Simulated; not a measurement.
# Ba₂NiWO₆: crystal structure

Ba₂NiWO₆, cubic, space group Fm3̄m (No. 225); a = 8.040 Å. Cell and atoms were relaxed with r²SCAN with rVV10 dispersion.

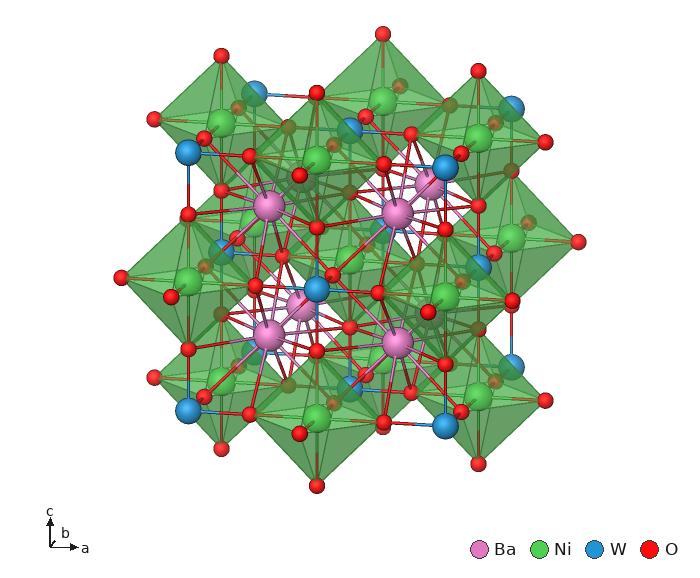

The Ni atoms sit inside the shaded polyhedra. Thin lines mark the conventional cell. Atoms beyond the cell are drawn where they complete the neighbours of those inside.

Each Ba has twelve O neighbours, 2.84 Å away, at the corners of a cuboctahedron. Each Ni has six O neighbours, 2.09 Å away, at the corners of a regular octahedron. Around each W lie six O, at the corners of a regular octahedron, 1.93 Å away. The BaO₁₂ cuboctahedra share faces and corners with one another. No two NiO₆ octahedra have an atom in common. Each O is bound to four Ba, one Ni and one W. Taken together, the bonds run through the whole crystal in three dimensions.

The conventional cell holds 4 formula units in 519.7 Å³, which makes a density of 7.84 g/cm³. The relaxed cell's volume is 1.0 % smaller than the measured one.

Cost of the run (cell relaxation, r2SCAN+rVV10, spin-polarised, Ba2NiWO6, 10 atoms, k-mesh 6×6×6, cutoff 500 eV): 52 s of wall time on 4 threads of Arm Neoverse V2, shared host.
